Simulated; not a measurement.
# Sr_i (6-fold void) (+2) in a 56-atom cell of SrAl2S4 (Cccm), part 2 of 2

One charge state (+2) of a self-interstitial in SrAl2S4 (Cccm), run in a cell of 56 host atoms with 1 Sr put in.

Plane-wave PAW DFT, PBEsol and LDA; relaxation and single points of a defect supercell at fixed charge in a uniform background.

So far: The structure; Relaxation, PBEsol.

### Step 3. Single point on the relaxed structure

Level of this step: plane-wave PAW DFT, PBEsol; single point of a charged defect supercell on the structure relaxed with PBEsol.

Defect states can disperse in a cell of this size, so the energy is taken again at a 2×2×2 shifted mesh, on the relaxed structure. This run also reports how far each state near the gap is spread.

The sampling is now a 2×2×2 shifted mesh.

Input file qp2.point/input.yaml:

```yaml
crystal:
  checkpoint: "../qp2.relax.run"
  host: checkpoint
total_charge: 2
basis:
  ecutwfc: 420
  xc_grid: 2
hamiltonian:
  xc: pbesol
kpoints:
  mp_grid: { grid: [2, 2, 2], shift: [0.5, 0.5, 0.5] }
scf:
  occupations: { method: fermi_dirac, width: 0.01 }
  max_iter: 60
output:
  forces: true
  eigenvalues: true
  charged_corrections:
    epsilon: [5.15, 4.65, 4.64]
    static_epsilon: [9.32, 8.46, 7.92]
    defect_position: [0.110877, 0.110877, 0.889123]
  eigenstates: { localisation: true }
  populations: true
  band_densities: [{ bands: [v1, v1] }, { bands: [c1, c1] }]
  write_density: true
  write_potential: true
  volumetric_format: npy
checkpoint:
  read: "../qp2.relax.run"
  write: "../qp2.point.run"
  compress: false
  write_wavefunctions: false
  write_every: 100000
```

The run is started by

```sh
> dft run input.yaml --threads 4 --pin off --max-ram 7536MiB --backend cpu --events-out ev --progress --plain --runs-dir out
```

Numbers of over 12 decimals in the logs are rounded to 6 here.

The program printed:

```text
[...]
crystal.checkpoint: the structure is that of <dir>, a `relax` run, at its step 8: its result, under pbesol at a charge of 2 e; 57 atoms read, 0 with a starting moment; crystal.structure_sha256 for this input is
[...]
Crystal: 57 atoms, lattice volume = 1277.713 Å³
Basis set: ecut = 420 eV, 24919 PW (Γ), exchange–correlation on 200×162×160 points (8 copies of the dense FFT grid, shifted against one another)
Bands: 221, of which v1, the nominal top of the filled ones, is band 164 counted from 1 (163 counted from 0)
Symmetry: 1 space group operations
[...]
k-points: 4 of 8 (time reversal used)
[...]
Stability of the state it starts from, as read at its close in the unpolarized treatment: not read negative (Ritz values of 1 − χ₀K, real part plus size of imaginary part, from 1.1 to 1.8, by its mixing steps under no symmetry)
[...]
iter 1 solved again at ethr=7.50e-7 eV; its pass at ethr=3.10e-3 eV (dr2=2.46e-3 eV) is discarded
[...]
SCF iter   6: F=-68237.505959 eV  HF=-68237.505959 eV  |F-HF|=1.88e-8  |Δ(HF+E_count)|=   1.92e-7  Δρ=7.14e-7  dr2=1.66e-8  ethr=3.05e-11  ⟨swp⟩=12.0  Hψ=6484  notcnv=0
SCF 1 converged in 6 iterations: F = -68237.505959 eV  dr2 = 1.66e-8
[...]
SCF converged after 6 iterations
Free energy (F): -68237.505959 eV
[...]
Internal energy: -68237.505959 eV  (E = F + TS)
E sigma→0 (E₀):  -68237.505959 eV
Fermi energy:    6.369731 eV
[...]
--- Forces (eV/Å), atoms counted from 1 ---
  atom   1  Sr    -0.00348769    -0.00853565    -0.00309775
  atom   2  Sr     0.00399409    -0.00015070    -0.00337397
  [... 6 atoms left out ...]
  atom   9  Al     0.00923966    -0.00032221    -0.01237121
  [... 17 atoms left out ...]
  atom  27  S      0.02632302     0.01258723     0.00302341
  [... 2 atoms left out ...]
  atom  30  S     -0.01852147    -0.00489464    -0.00020101
  [... 3 atoms left out ...]
  atom  34  S      0.01695417     0.00665613    -0.00160639
  [... 3 atoms left out ...]
  atom  38  S     -0.02524789     0.00041121     0.00605200
  [... 3 atoms left out ...]
  atom  42  S     -0.02418475     0.00515294     0.00950285
  [... 1 atom left out ...]
  atom  44  S     -0.01330967     0.00516198     0.00626441
  atom  45  S      0.01865165     0.00068976     0.01017522
  atom  46  S      0.01888938     0.00581285     0.01336614
  [... 10 atoms left out ...]
  atom  57  Sr     0.00362870    -0.00537617    -0.00518515
  max |Σ_I F_I| component: 3.61e-6 eV/Å
[...]
F Makov-Payne    = n/a  (the rows are of the electrons' constant alone; dft place-levels tells what screens the charge)
[...]
--- Band table (eV) ---
[...]
[... further k-points left out ...]
--- Löwdin populations: 57 sites ---
  site symbol       q [e]
     0     Sr      8.3148
     1     Sr      8.3272
  [... 6 atoms left out ...]
     8     Al      2.4728
  [... 17 atoms left out ...]
    26      S      6.5911
  [... 2 atoms left out ...]
    29      S      6.5910
  [... 3 atoms left out ...]
    33      S      6.5920
  [... 3 atoms left out ...]
    37      S      6.5920
  [... 3 atoms left out ...]
    41      S      6.5911
  [... 1 atom left out ...]
    43      S      6.5907
    44      S      6.5915
    45      S      6.5912
  [... 10 atoms left out ...]
    56     Sr      8.3494
  spilling = 0.012371 (of n_electrons = 328.000000)
--- Band densities, each state counted as filled ---
  window                                       electrons  max residual (eV)  cut levels
  bands: [v1, v1]                               2.000000             3.3e-9           0
  bands: [c1, c1]                               2.000000             4.3e-4           0
```

It took 91 s on 4 threads of Arm Neoverse V1, shared host; peak memory 4.9 GiB.

Under PBEsol at a 2×2×2 shifted mesh the largest force component on this structure is 0.03 eV/Å.

States next to the filling edge at the first k-point, on the run's own zero (eigenstates.tsv). The participation number counts the atoms that a state is spread over, of 57; bands count from 0.

```
spin  band  energy (eV)  occupation  participation  largest share on  share
both   158        4.330        2.00           20.7               S49   0.12
both   159        4.500        2.00           36.5               S53   0.05
both   160        4.553        2.00           35.1               S36   0.05
both   161        4.612        2.00           32.9               S50   0.05
both   162        4.629        2.00           34.3               S54   0.05
both   163        4.642        2.00           37.3               S29   0.04
both   164        8.063        0.00            9.4              Sr57   0.23
both   165        8.753        0.00           45.4               Sr7   0.05
both   166        8.828        0.00           47.3               Sr3   0.04
both   167        8.864        0.00           46.9               Sr3   0.04
both   168        8.894        0.00           49.9               Sr2   0.04
```

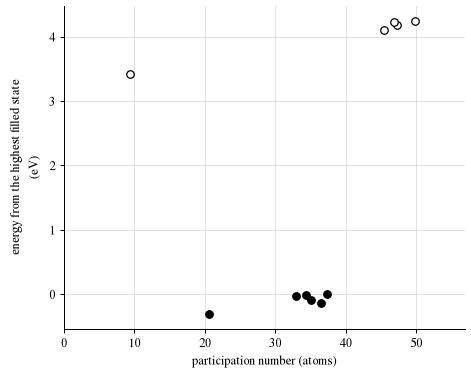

States next to the filling edge at the first k-point: energy against spread. Filled marks are occupied, open marks empty.

Under PBEsol at the first k-point of a 2×2×2 shifted mesh, the highest filled state is spread over 37 of 57 atoms, and the lowest empty one, 3.42 eV above it, is spread over 9 of 57 atoms.

Valence electrons by atom (Löwdin), nearest atoms first, with the excess over far atoms of the same element, which can also hold differences between inequivalent host sites (the log counts sites from 0):

```
atom  distance from the centre (Å)  electrons  excess
Sr57                          0.30      8.349   0.036
 S30                          2.85      6.591   0.040
 S27                          2.85      6.591   0.040
 S45                          2.95      6.591   0.040
 S46                          2.98      6.591   0.040
 S42                          3.13      6.591   0.040
 S44                          3.15      6.591   0.039
 S38                          3.33      6.592   0.041
```

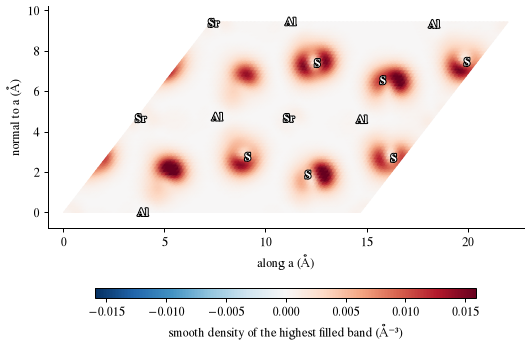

Smooth density of the highest filled band in the ac plane at fractional y = 0.111, through the centre, with atoms of Sr and Al and S within 0.45 Å of it.

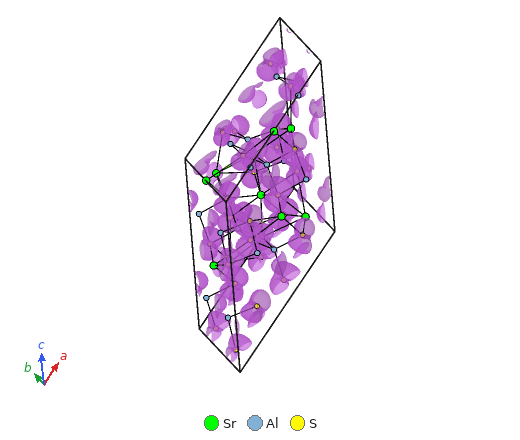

Surface of smooth density of the highest filled band = 0.0054 Å⁻³, which holds about 50 % of the integral of its size. Bonds to atoms that aren't drawn are left out.

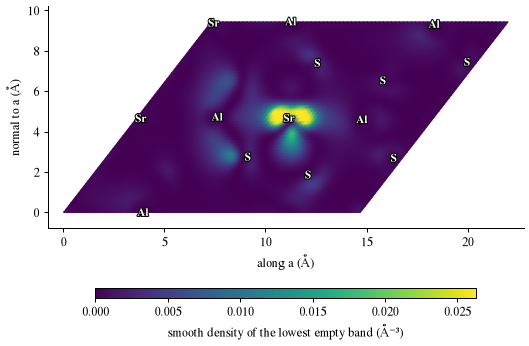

Smooth density of the lowest empty band in the ac plane at fractional y = 0.111, through the centre, with atoms of Sr and Al and S within 0.45 Å of it.

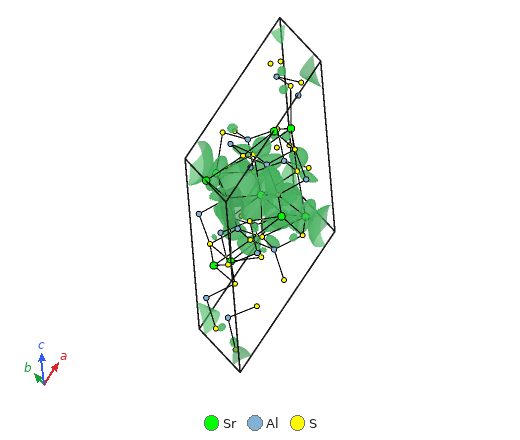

Surface of smooth density of the lowest empty band = 0.0031 Å⁻³, which holds about 70 % of the integral of its size. Bonds to atoms that aren't drawn are left out.

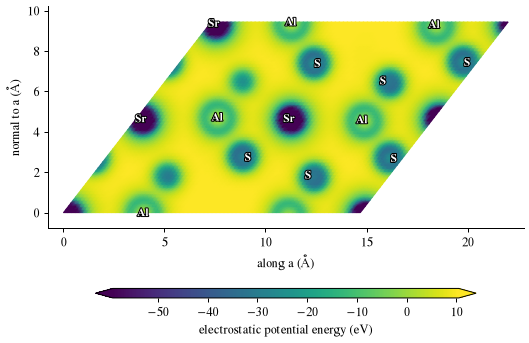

Electrostatic potential energy in the ac plane at fractional y = 0.111, through the centre, with atoms of Sr and Al and S within 0.45 Å of it. With pseudopotentials it is smooth inside the atoms' cores, unlike the true potential.

### Step 4. Single point on the relaxed structure, LDA

LDA on the same structure is run to see how far the result rests on the functional, though not on the errors that semilocal functionals share; the sampling changes too, to one point at (¼, ¼, ¼), so differences hold both changes. This run also reports how far each state near the gap is spread.

The sampling is now one point at (¼, ¼, ¼).

Input file qp2.lda/input.yaml:

```yaml
crystal:
  checkpoint: "../qp2.relax.run"
  host: checkpoint
total_charge: 2
basis:
  ecutwfc: 420
  xc_grid: 2
hamiltonian:
  xc: lda
kpoints:
  mp_grid: { grid: [1, 1, 1], shift: [0.25, 0.25, 0.25] }
scf:
  occupations: { method: fermi_dirac, width: 0.01 }
  max_iter: 60
output:
  forces: true
  eigenvalues: true
  charged_corrections:
    epsilon: [5.15, 4.65, 4.64]
    static_epsilon: [9.32, 8.46, 7.92]
    defect_position: [0.110877, 0.110877, 0.889123]
  eigenstates: { localisation: true }
  populations: true
checkpoint:
  write: "../qp2.lda.run"
  compress: false
  write_wavefunctions: false
  write_every: 100000
```

The program printed:

```text
[...]
Crystal: 57 atoms, lattice volume = 1277.713 Å³
Basis set: ecut = 420 eV, 24919 PW (Γ), exchange–correlation on 200×162×160 points (8 copies of the dense FFT grid, shifted against one another)
Bands: 221, of which v1, the nominal top of the filled ones, is band 164 counted from 1 (163 counted from 0)
Symmetry: 1 space group operations
[...]
k-points: 1
[...]
SCF iter   1: F=—  HF=-67129.458617 eV  |F-HF|=—  |Δ(HF+E_count)|=         —  Δρ=5.88e-3  dr2=5.74e-1  ethr=1.77e-3  ⟨swp⟩=9.0  Hψ=1188  notcnv=0  defer=43
[...]
SCF iter   8: F=-67129.237216 eV  HF=-67129.237216 eV  |F-HF|=8.53e-9  |Δ(HF+E_count)|=   5.70e-8  Δρ=1.27e-6  dr2=5.03e-8  ethr=3.05e-11  ⟨swp⟩=15.0  Hψ=1512  notcnv=0
SCF 1 converged in 8 iterations: F = -67129.237216 eV  dr2 = 5.03e-8
[...]
SCF converged after 8 iterations
Free energy (F): -67129.237216 eV
[...]
atom  38  S      0.00954964     0.12021718    -0.01854993
  [... 3 atoms left out ...]
  atom  42  S      0.02822273    -0.02297630     0.12099263
  [... 1 atom left out ...]
  atom  44  S     -0.02571027     0.02293512     0.12171153
  atom  45  S     -0.02668158    -0.02350909    -0.12014469
  atom  46  S      0.02346241     0.02308984    -0.12098160
  [... 10 atoms left out ...]
  atom  57  Sr     0.00345009     0.00104436     0.00015829
  max |Σ_I F_I| component: 1.84e-6 eV/Å
[...]
--- Band table (eV) ---
[...]
--- Löwdin populations: 57 sites ---
  site symbol       q [e]
     0     Sr      8.3177
     1     Sr      8.3301
  [... 6 atoms left out ...]
     8     Al      2.4823
  [... 17 atoms left out ...]
    26      S      6.5837
  [... 2 atoms left out ...]
    29      S      6.5832
  [... 3 atoms left out ...]
    33      S      6.5844
  [... 3 atoms left out ...]
    37      S      6.5835
  [... 3 atoms left out ...]
    41      S      6.5829
  [... 1 atom left out ...]
    43      S      6.5828
    44      S      6.5842
    45      S      6.5838
  [... 10 atoms left out ...]
    56     Sr      8.3532
  spilling = 0.012509 (of n_electrons = 328.000000)
[key lines of the parts left out:]
Fermi energy:    6.144968 eV
```

Elapsed: 21 s, on 4 threads; peak memory 1.7 GiB; 82 s of CPU time.

Under LDA at one point at (¼, ¼, ¼) the largest force component on this structure is 0.14 eV/Å, so it isn't at rest in these settings.

Under LDA at one point at (¼, ¼, ¼), the highest filled state is spread over 36 of 57 atoms, and the lowest empty one, 3.29 eV above it, is spread over 9 of 57 atoms.

From the caveats of place-levels on the PBEsol run of this state at a 2×2×2 shifted mesh, each cut to its opening words:

- charge +2: it parts from the run at its places by a charge that spreads by about 3.8 Å along one vector (1.6 Å or more is wide), by its potential at epsilon [5.15, 4.65, [...]
- charge +2: its displacements don't fall off away from the defect: farther atoms stand 0.069 Å off the host's places

### Step 5. Results

- charge: +2
- total moment: none, the run has no spin polarisation
- energy gained in the first finished relaxation of this state as set up: 2.34 eV, from the start as set up
- largest displacement from the places given at the start (PBEsol): 0.57 Å
- neighbours of Sr57 (PBEsol): S 3.04, S 3.04, S 3.04, S 3.04, S 3.09, S 3.09, S 3.09, S 3.09 Å
- highest filled state at the first k-point (PBEsol, 2×2×2 shifted mesh): spread over 37 of 57 atoms
- lowest empty state at the first k-point (PBEsol, 2×2×2 shifted mesh): 3.42 eV above it, spread over 9 of 57 atoms
- highest filled state at the first k-point (LDA, one point at (¼, ¼, ¼)): spread over 36 of 57 atoms
- lowest empty state at the first k-point (LDA, one point at (¼, ¼, ¼)): 3.29 eV above it, spread over 9 of 57 atoms

**Reading.** At charge +2 the cell relaxes by 2.34 eV from its start (a figure that depends in part on that start) in its first finished relaxation; after the last one (PBEsol) atoms stand up to 0.57 Å from the places given at the start; at the first k-point (PBEsol, 2×2×2 shifted mesh) the highest filled state is spread over 37 of 57 atoms and the lowest empty one lies 3.42 eV above it. place-levels (PBEsol) holds charge +2 at 0 μB, and puts (+2/+1) at 2.71 eV above the valence top, with a gap of 3.80 eV. The energy fell by 2.336 eV from the randomly displaced start; against the sites as typed, Sr2 ends farthest off, by 0.57 Å, once the mean shift is taken out. Against a neutral run at the same places, place-levels reads the difference in charge as wide (3.84 Å where it is widest against the cell, wide from 1.60 Å); the carrier so read can be that of either run. What this leaves open (PBEsol results): PBEsol makes the gap too small and tends to spread out bound carriers.

[Logs are printed without paths, hosts, clocks, repeated set-up lines and the standing remarks that a program may print on its own settings, such as how far it seeks lower states.]

[Hosts, paths, dates, database ids (printed as entryN), source tags and the programs' standing remarks are cut or masked in the printed files.]

[A defect's name tells the site on which it was built; relaxed atoms can leave that site.]

[For some hosts the program warned that the k-mesh of the response run may be too coarse for force constants and the static dielectric constant; such warnings are not shown here.]
